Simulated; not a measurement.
# Al interstitial in AlP: how the atoms around it move

An Al interstitial in AlP, a crystal with space group F4̄3m: charge state +1, in a supercell of 55 atoms whose total spin moment was set to 2 μB. The atoms were relaxed with r²SCAN.

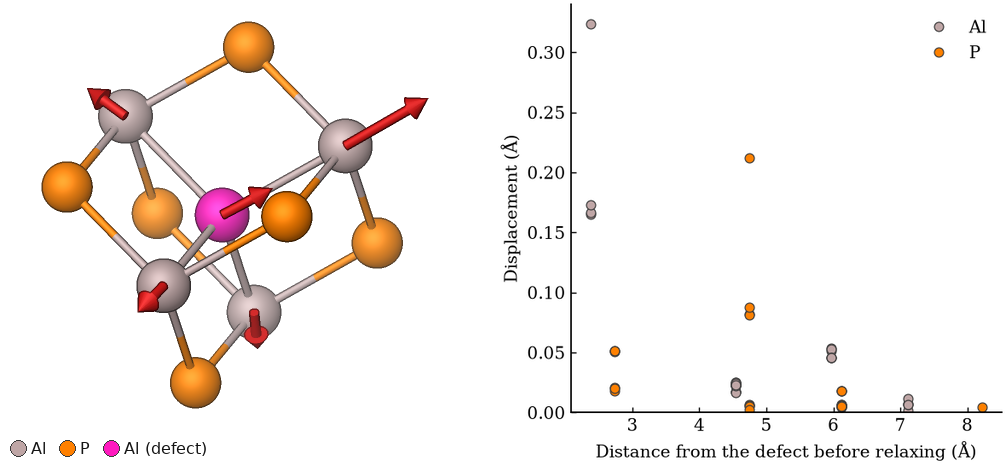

Left: the surroundings of the defect before relaxing, with arrows 5 times as long as the displacements. Right: how far each other atom moves.

The nearest neighbours of the Al atom are four Al. Their distance from it grows from 2.37 to 2.58 Å on average. They don't all do so alike: afterwards they lie between 2.50 and 2.61 Å away. Three P from farther out come as near as that, 2.59–2.60 Å away. Al itself leaves the site's centre by 0.19 Å. The largest displacement of another atom is 0.32 Å; beyond 5.8 Å, half the shortest distance between a defect and its periodic image, no atom moves by more than 0.06 Å.

Measured cost: 11 min on 4 threads of Arm Neoverse V2, shared host (relaxation of atoms, r2SCAN, spin-polarised, Al28P27, 55 atoms, charge +1, k-mesh 2×2×2, cutoff 500 eV).
